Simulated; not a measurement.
## Al4N4F: single-point calculation (part 1 of 2)

The run: single-point calculation of Al4N4F (slab, 18 atoms in the cell). Method and program: DFT PBE, scalar-relativistic, plane waves, PAW, PAW set soft_1, no spin polarisation.

The structure derives from an entry of the Crystallography Open Database. Figures and captions count atoms from 1; the log counts them from 0 in places.

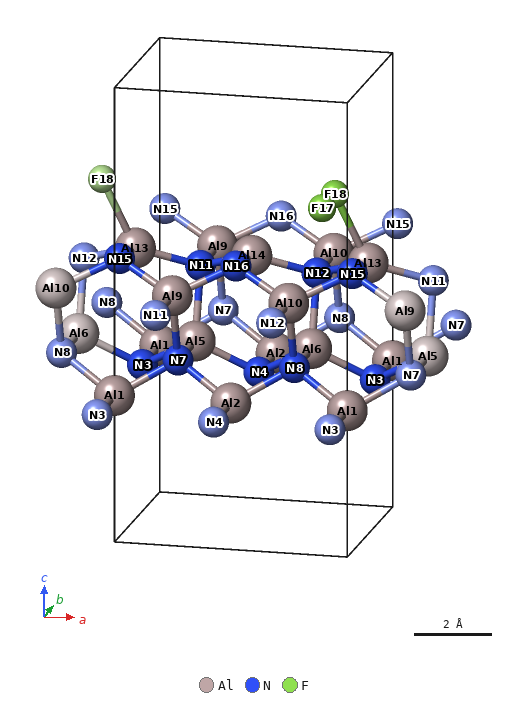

Fig. 1: The input geometry (ball-and-stick view of the cell of the calculation, with the vacuum cut short, seen slightly off an axis; neighbours outside the cell are drawn fainter; atoms are numbered from 1 in the order of the input). An atom can appear more than once, as a periodic image.

**Input**
```yaml
crystal:
  lattice:
    - [6.2595366891, 0.0, 0.0]
    - [0.0, 5.0173032416, 0.0]
    - [0.0, 0.0, 21.5620320374]
  atoms:
    - { symbol: Al, position: [0.0, 0.998271495, 0.1855112725] }
    - { symbol: Al, position: [0.5, 0.998271495, 0.1855112725] }
    - { symbol: "N", position: [0.0, 0.616728505, 0.1855112725] }
    - { symbol: "N", position: [0.5, 0.616728505, 0.1855112725] }
    - { symbol: Al, position: [0.25, 0.498271495, 0.2274129957] }
    - { symbol: Al, position: [0.75, 0.498271495, 0.2274129957] }
    - { symbol: "N", position: [0.25, 0.116728505, 0.2274129957] }
    - { symbol: "N", position: [0.75, 0.116728505, 0.2274129957] }
    - { symbol: Al, position: [0.25, 0.9915197268, 0.3162275395] }
    - { symbol: Al, position: [0.75, 0.9915197268, 0.3162275395] }
    - { symbol: "N", position: [0.25, 0.6143669407, 0.3150883378] }
    - { symbol: "N", position: [0.75, 0.6143669407, 0.3150883378] }
    - { symbol: Al, position: [0.0, 0.4624332482, 0.3419612719] }
    - { symbol: Al, position: [0.5, 0.4624332482, 0.3419612719] }
    - { symbol: "N", position: [0.0, 0.1112303993, 0.3507105464] }
    - { symbol: "N", position: [0.5, 0.1112303993, 0.3507105464] }
    - { symbol: F, position: [0.875, 0.0854662048, 0.4323355063] }
    - { symbol: F, position: [0.875, 0.3684867702, 0.4323355063] }
basis:
  ecutwfc: 420
kpoints:
  mp_grid: { grid: [5, 6, 1] }
hamiltonian:
  xc: pbe
  pseudopotentials: { kind: paw, paw: { folder: soft_1 } }
scf:
  occupations: { method: gaussian, width: 0.05 }
output:
  forces: true
  eigenvalues: true
  write_density: true
  write_potential: true
  elf: true
  volumetric_format: npy
efield:
  axis: 3
  dipole_correction: true
  ramp_width: 0.04
```

Launched with:
```bash
dft run input.yaml --threads 1 --pin off --max-ram 3072MiB --backend cpu --events-out ev --progress --plain --runs-dir out
```

**The program's output**
```
Engine: dft, aarch64-unknown-linux-gnu
Pseudopotentials: kind: paw
Pseudopotential: Al, paw, valence charge 3, recommended cutoff 420 eV (normal), [file]
Pseudopotential: N, paw, valence charge 5, recommended cutoff 420 eV (normal), [file]
Pseudopotential: F, paw, valence charge 7, recommended cutoff 420 eV (normal), [file]
Functional definition: PBE
  parameter kappa = 0.804
  parameter beta = 0.06672455060314922
  exchange = pbe_x(kappa = kappa, mu = beta*pi^2/3)
  correlation = pbe_c(beta = beta)
Crystal: 18 atoms, lattice volume = 677.177 Å³
Basis set: ecut = 420 eV, 13309 PW (Γ), exchange–correlation on 90×72×300 points (8 copies of the dense FFT grid, shifted against one another)
Bands: 57, of which v1, the nominal top of the filled ones, is band 39 counted from 1 (38 counted from 0)
Symmetry: 1 space group operations
Space group: P1 (ITA 1), of the structure as read, at distance tolerance 8.8e-5 Å
k-points: 16 of 30 (time reversal used)
Non-local potential: Al, projectors of the file, l = 0: 2, l = 1: 2, l = 2: 1
Non-local potential: N, projectors of the file, l = 0: 2, l = 1: 2, l = 2: 1
Non-local potential: F, projectors of the file, l = 0: 2, l = 1: 2, l = 2: 1
PAW form: soft (Blöchl's): semilocal exchange-correlation on the pseudo side does not see the compensation charge
PAW one-centre angular grid: Al, 110 points (default); XC on 64 Gauss nodes
PAW one-centre angular grid: N, 110 points (default); XC on 64 Gauss nodes
PAW one-centre angular grid: F, 110 points (default); XC on 64 Gauss nodes
Initial density: superposition of atomic densities (neutral atoms: chi_scale 0, normalization atom)
Initial wavefunctions: pseudopotential atomic-orbital guess
Functional: x = pbe(κ = 0.804, μ = 0.2195149727645171), c = pbe(β = 0.06672455060314922)
SCF iter   1: F=—  HF=-9021.410362 eV  |F-HF|=—  |Δ(HF+E_count)|=         —  Δρ=1.01e-1  dr2=8.83e1  ethr=3.10e-3  p=-0.000 e·Å  D=-4.63e-7 V/Å  ΔV_dip=0.00 eV  dr2_dipole=1.53e-2  V_vac-E_F(+/−)=8.29/8.29 eV  ⟨swp⟩=8.2  Hψ=4656  notcnv=0  defer=73
efield: sawtooth ramp at fractional position 0.7889 (placed from the atoms, in the widest stretch of the axis that holds none; the zero of the levels goes with the place), width 0.0400; the density the first Hamiltonian is built on has a dipole p = -0.000 e·Å; the dipole correction subtracts the counter field D = -4.63e-7 V/Å, which shifts the + side's vacuum level by +0.00 eV against the − side's; the planar-averaged density in the ramp window peaks in size at 2.1e-6 e/Å³
preconditioner: auto → Resta (q_TF=auto, 1.903 Å⁻¹)  ε∞=1.8  [insulator: Δε(μ)=3.000 eV  Ē_g=13.537 eV  σ=0.050 eV  W_gap=1.00  n_scr=80 (ndim 8)  ℏωp=12.4 eV  f_vac=0.615  D(μ)=0.00/eV (n_scr^D=0)  ε∞_Penn≈1.8  vacuum switching on, ρ_ref=1.3e-2 e/Å³]
SCF iter   2: F=—  HF=-9000.028227 eV  |F-HF|=—  |Δ(HF+E_count)|=    2.14e1  Δρ=7.98e-2  dr2=4.07e1  ethr=3.10e-3  p=-0.120 e·Å  D=-3.20e-2 V/Å  ΔV_dip=0.69 eV  dr2_dipole=1.08e0  V_vac-E_F(+/−)=5.29/4.60 eV  ⟨swp⟩=4.0  Hψ=2416  notcnv=0  defer=224
SCF iter   3: F=—  HF=-8999.580591 eV  |F-HF|=—  |Δ(HF+E_count)|=   4.48e-1  Δρ=5.39e-2  dr2=3.08e1  ethr=3.10e-3  p=-0.621 e·Å  D=-1.66e-1 V/Å  ΔV_dip=3.58 eV  dr2_dipole=5.60e0  V_vac-E_F(+/−)=7.16/3.58 eV  ⟨swp⟩=4.4  Hψ=2325  notcnv=0  defer=186
SCF iter   4: F=—  HF=-8996.860053 eV  |F-HF|=—  |Δ(HF+E_count)|=    2.72e0  Δρ=3.63e-2  dr2=8.65e0  ethr=3.10e-3  p=-0.105 e·Å  D=-2.80e-2 V/Å  ΔV_dip=0.60 eV  dr2_dipole=2.50e-4  V_vac-E_F(+/−)=5.88/5.28 eV  ⟨swp⟩=3.5  Hψ=1871  notcnv=0  defer=196
SCF iter   5: F=—  HF=-8995.297583 eV  |F-HF|=—  |Δ(HF+E_count)|=    1.56e0  Δρ=2.43e-2  dr2=3.32e0  ethr=3.10e-3  p=-0.220 e·Å  D=-5.88e-2 V/Å  ΔV_dip=1.27 eV  dr2_dipole=1.31e-1  V_vac-E_F(+/−)=5.79/4.52 eV  ⟨swp⟩=2.0  Hψ=1584  notcnv=0  defer=224
SCF iter   6: F=—  HF=-8996.895576 eV  |F-HF|=—  |Δ(HF+E_count)|=    1.60e0  Δρ=6.54e-2  dr2=2.81e1  ethr=3.10e-3  p=-0.218 e·Å  D=-5.82e-2 V/Å  ΔV_dip=1.26 eV  dr2_dipole=8.24e-1  V_vac-E_F(+/−)=5.31/4.06 eV  ⟨swp⟩=2.8  Hψ=1759  notcnv=0  defer=224  recentre
SCF iter   7: F=—  HF=-8994.724545 eV  |F-HF|=—  |Δ(HF+E_count)|=    2.17e0  Δρ=1.30e-2  dr2=1.30e0  ethr=3.10e-3  p=-0.236 e·Å  D=-6.30e-2 V/Å  ΔV_dip=1.36 eV  dr2_dipole=1.25e-1  V_vac-E_F(+/−)=5.59/4.23 eV  ⟨swp⟩=2.0  Hψ=1584  notcnv=0  defer=224
SCF iter   8: F=—  HF=-8994.637736 eV  |F-HF|=—  |Δ(HF+E_count)|=   8.68e-2  Δρ=1.19e-2  dr2=6.89e-1  ethr=1.67e-3  p=-0.196 e·Å  D=-5.23e-2 V/Å  ΔV_dip=1.13 eV  dr2_dipole=1.40e-2  V_vac-E_F(+/−)=5.48/4.36 eV  ⟨swp⟩=3.1  Hψ=1157  notcnv=0  defer=204
SCF iter   9: F=—  HF=-8994.615859 eV  |F-HF|=—  |Δ(HF+E_count)|=   2.19e-2  Δρ=4.65e-3  dr2=1.94e-1  ethr=8.83e-4  p=-0.202 e·Å  D=-5.41e-2 V/Å  ΔV_dip=1.17 eV  dr2_dipole=2.73e-2  V_vac-E_F(+/−)=5.59/4.43 eV  ⟨swp⟩=1.5  Hψ=716  notcnv=0  defer=204
SCF iter  10: F=—  HF=-8994.612021 eV  |F-HF|=—  |Δ(HF+E_count)|=   3.84e-3  Δρ=3.21e-3  dr2=5.54e-2  ethr=2.49e-4  p=-0.185 e·Å  D=-4.94e-2 V/Å  ΔV_dip=1.07 eV  dr2_dipole=9.85e-4  V_vac-E_F(+/−)=5.56/4.50 eV  ⟨swp⟩=2.0  Hψ=727  notcnv=0  defer=204
SCF iter  11: F=—  HF=-8994.611391 eV  |F-HF|=—  |Δ(HF+E_count)|=   6.30e-4  Δρ=3.42e-3  dr2=6.74e-2  ethr=7.10e-5  p=-0.184 e·Å  D=-4.92e-2 V/Å  ΔV_dip=1.06 eV  dr2_dipole=1.73e-3  V_vac-E_F(+/−)=5.57/4.50 eV  ⟨swp⟩=2.2  Hψ=1096  notcnv=0  defer=193
SCF iter  12: F=—  HF=-8994.609585 eV  |F-HF|=—  |Δ(HF+E_count)|=   1.81e-3  Δρ=1.17e-3  dr2=1.09e-2  ethr=7.10e-5  p=-0.182 e·Å  D=-4.86e-2 V/Å  ΔV_dip=1.05 eV  dr2_dipole=8.65e-4  V_vac-E_F(+/−)=5.60/4.55 eV  ⟨swp⟩=1.0  Hψ=719  notcnv=0  defer=193
SCF iter  13: F=—  HF=-8994.609331 eV  |F-HF|=—  |Δ(HF+E_count)|=   2.54e-4  Δρ=1.17e-3  dr2=9.80e-3  ethr=1.40e-5  p=-0.180 e·Å  D=-4.81e-2 V/Å  ΔV_dip=1.04 eV  dr2_dipole=6.90e-4  V_vac-E_F(+/−)=5.59/4.56 eV  ⟨swp⟩=1.2  Hψ=725  notcnv=0  defer=193
SCF iter  14: F=—  HF=-8994.609070 eV  |F-HF|=—  |Δ(HF+E_count)|=   2.62e-4  Δρ=2.92e-4  dr2=5.96e-4  ethr=1.26e-5  p=-0.177 e·Å  D=-4.74e-2 V/Å  ΔV_dip=1.02 eV  dr2_dipole=1.98e-5  V_vac-E_F(+/−)=5.59/4.56 eV  ⟨swp⟩=1.0  Hψ=719  notcnv=0  defer=193
SCF iter  15: F=—  HF=-8994.609012 eV  |F-HF|=—  |Δ(HF+E_count)|=   5.78e-5  Δρ=1.21e-4  dr2=1.03e-4  ethr=7.64e-7  p=-0.177 e·Å  D=-4.74e-2 V/Å  ΔV_dip=1.02 eV  dr2_dipole=7.24e-6  V_vac-E_F(+/−)=5.58/4.56 eV  ⟨swp⟩=2.0  Hψ=1238  notcnv=0  defer=193
SCF iter  16: F=—  HF=-8994.609012 eV  |F-HF|=—  |Δ(HF+E_count)|=   1.63e-7  Δρ=4.18e-5  dr2=1.21e-5  ethr=1.32e-7  p=-0.177 e·Å  D=-4.74e-2 V/Å  ΔV_dip=1.02 eV  dr2_dipole=7.95e-7  V_vac-E_F(+/−)=5.58/4.56 eV  ⟨swp⟩=1.0  Hψ=719  notcnv=0  defer=193
SCF iter  17: F=—  HF=-8994.609274 eV  |F-HF|=—  |Δ(HF+E_count)|=   2.62e-4  Δρ=2.77e-5  dr2=5.10e-6  ethr=1.56e-8  p=-0.177 e·Å  D=-4.74e-2 V/Å  ΔV_dip=1.02 eV  dr2_dipole=5.67e-7  V_vac-E_F(+/−)=5.58/4.56 eV  ⟨swp⟩=2.8  Hψ=1379  notcnv=0  defer=193
SCF iter  18: F=—  HF=-8994.609273 eV  |F-HF|=—  |Δ(HF+E_count)|=   9.62e-8  Δρ=6.66e-6  dr2=3.58e-7  ethr=6.54e-9  p=-0.177 e·Å  D=-4.73e-2 V/Å  ΔV_dip=1.02 eV  dr2_dipole=3.83e-8  V_vac-E_F(+/−)=5.58/4.56 eV  ⟨swp⟩=1.1  Hψ=720  notcnv=0  defer=193
SCF iter  19: F=—  HF=-8994.609273 eV  |F-HF|=—  |Δ(HF+E_count)|=   1.68e-8  Δρ=7.40e-6  dr2=4.36e-7  ethr=4.59e-10  p=-0.177 e·Å  D=-4.73e-2 V/Å  ΔV_dip=1.02 eV  dr2_dipole=5.95e-8  V_vac-E_F(+/−)=5.58/4.56 eV  ⟨swp⟩=2.1  Hψ=1214  notcnv=0  defer=193
SCF iter  20: F=-8994.609273 eV  HF=-8994.609273 eV  |F-HF|=3.54e-8  |Δ(HF+E_count)|=   1.86e-8  Δρ=2.57e-6  dr2=4.05e-8  ethr=1.28e-10  p=-0.177 e·Å  D=-4.73e-2 V/Å  ΔV_dip=1.02 eV  dr2_dipole=1.23e-9  V_vac-E_F(+/−)=5.58/4.56 eV  ⟨swp⟩=33.0  Hψ=10704  notcnv=0
SCF 1 converged in 20 iterations: F = -8994.609273 eV  dr2 = 4.05e-8
  greatest PAW one-centre occupation: 0.946 electrons in one spin orbital (limit 2), on the F atom at site 16 (counted from 0), in its partial waves of l = 0
```

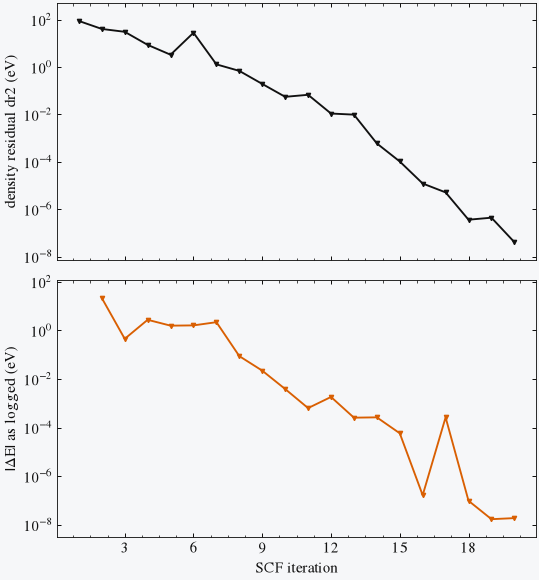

Fig. 2: Convergence of the self-consistent field: density residual dr2 and size of the energy change against the SCF iteration. The residual comes down, with one marked jump up, by a factor of about 8, at step 6.

```
WARN: The output density's exchange-correlation potential varies sharply where the density is thin. Do not read a vacuum level from v_tot or v_xc, or from such a field of the output density. On a cell that repeats whose density bears no net charge and no dipole along the vacuum's axis use v_es (v_loc + v_h of the components); under efield.dipole_correction with no amplitude use v_es + v_field, which holds any external_charges[].barrier, or the levels of the report's work_function block, which leave it out; under a non-zero efield.amplitude the vacuum is tilted and has no level; on a cell that repeats and bears such a dipole with no correction it is tilted too, and efield.dipole_correction with no amplitude gives each side of its ramp a level where efield: is served; in a cell that repeats whose density bears a net charge (total_charge, or a fill off its count) it is curved and has none; of a slab under crystal.periodic whose density bears no net charge use v_es, which has a level on each side, short of where the two are joined; of another it falls or rises all the way out and has none; of a slab beside external_charges read slab_vacuum_level instead, which it has where they leave it neutral. The grid or the basis barely resolves most such structure, and the values can differ between equally converged runs; as a rule a tighter scf.convergence.dr2_threshold does not remove it. Where the density itself ripples (under the LDA too) a higher basis.ecutwfc lessens it. The files hold the spikes' plane waves up to the density's cutoff. Files: v_tot_of_output_density and the like, and their columns of v_z.tsv (output.write_potential); v_xc_of_output_density and the like, and their columns of v_comp_z.tsv (output.write_potential_components). Measured: with its Gaussian average of σ = 0.25 Å subtracted twice, the exchange-correlation potential is over 0.1 eV at 20 of the grid points where the equally averaged density (valence and model cores) is under 1e-3 e/Å³, and 0.162 eV at the most among them, at an averaged density of 1.1e-7 e/Å³. The input density's (outcome.potential() and, of a run that writes arrays, v_tot and v_xc) is over 0.1 eV, so measured, at 13 points of its own thin density, 0.196 eV at the most. See output.write_potential in the manual, Limitations
SCF converged after 20 iterations
Free energy (F): -8994.609273 eV
Harris-Foulkes:  -8994.609273 eV  (|F-HF|=3.54e-8)
Internal energy: -8994.595435 eV  (E = F + TS)
E sigma→0 (E₀):  -8994.602354 eV
Entropy (-TS):   -0.013839 eV (-0.769 meV/atom)
Fermi energy:    -1.572993 eV
Dipole field:    D = -0.047353 V/Å  (p = -0.177211 e·Å, saw-weighted, corrected)
Work function:   Φ+ = 5.5841 eV   Φ− = 4.5631 eV
Levels:          The Fermi level and band energies are counted from a zero that moves with the ramp; work functions are not
```

Cost: the PBE single point behind this (18 atoms in its input) took 2.4 min of wall time on one thread of Arm Neoverse V1, with a peak memory of 0.88 GiB. The host was shared, so the time is rough. The program was a development build.
